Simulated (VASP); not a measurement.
# TiBrO: zone-centre modes as displacements

TiBrO in the orthorhombic space group Pmmn; a = 3.330 Å, b = 3.982 Å and c = 8.152 Å. Drawn are two of the zone-centre modes. The arrows give direction and relative size of each atom's displacement. Modes computed with PBEsol in VASP (10 × 10 × 4 k-points), at the computed lattice constants.

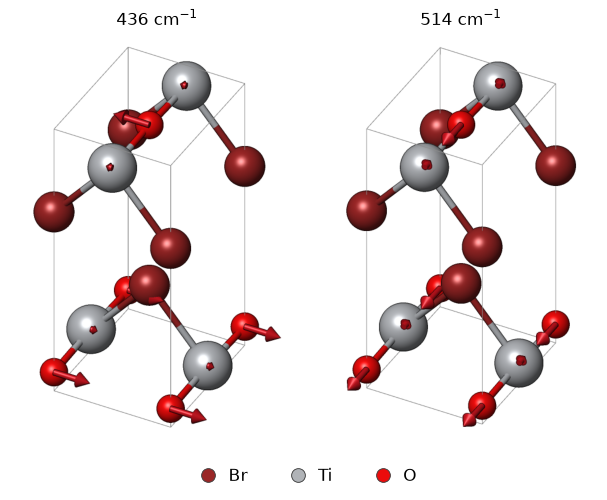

- The mode at 436 cm⁻¹: only Ti and O atoms move.
- The mode at 514 cm⁻¹: the Br atoms stay at rest and the Ti atoms and the O atoms move.

Its layers are held together partly by dispersion forces, which PBEsol leaves out, so spacings and soft modes between them are uncertain.

The run (VASP, finite displacements, PBEsol, TiBrO, 6 atoms, k-mesh 10×10×4, cutoff 520 eV) took 14 min on 8 MPI ranks of AMD EPYC 7R43 (Zen 3), shared host.
